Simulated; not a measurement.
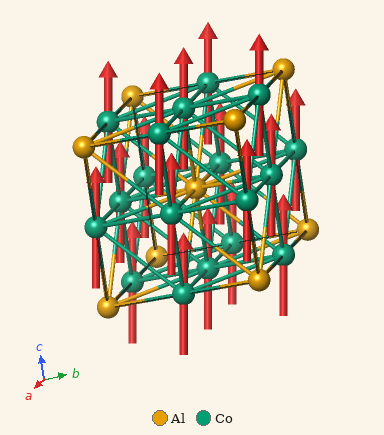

A ball-and-stick rendering, viewed slightly off an axis. One simulation cell is framed, with atoms on its boundary repeated. Arrows are the site magnetic moments above 0.25 μB; longer means larger, and red and blue are up and down (without spin-orbit coupling the axis itself is arbitrary).

This is the state reached for AlCo3. Results below were computed with DFT PBEsol, scalar-relativistic, plane waves, PAW; the settings were 420 eV cutoff, a 10×10×10 mesh of k-points, Gaussian smearing of 0.1 eV, collinear spins.

Question: How are the moments ordered?

Answer: Ferromagnetic (within this cell). Site moments: 6 Co +1.3 μB. The net spin moment of the whole cell is 7.6 μB, including what lies between the atoms and on sites without an arrow.

Origin of the cell: a structure listed in the Materials Project, with elements exchanged, so it need not be a known form of the compound. Cell shown after relaxation with DFT PBEsol, scalar-relativistic, plane waves, PAW.

The PBEsol cell relaxation behind this (8 atoms in its input) took 1.8 min of wall time on one thread of Intel Xeon Platinum 8259CL (Skylake/Cascade Lake), with a peak memory of 0.78 GiB. The host was shared, and the program was a development build.
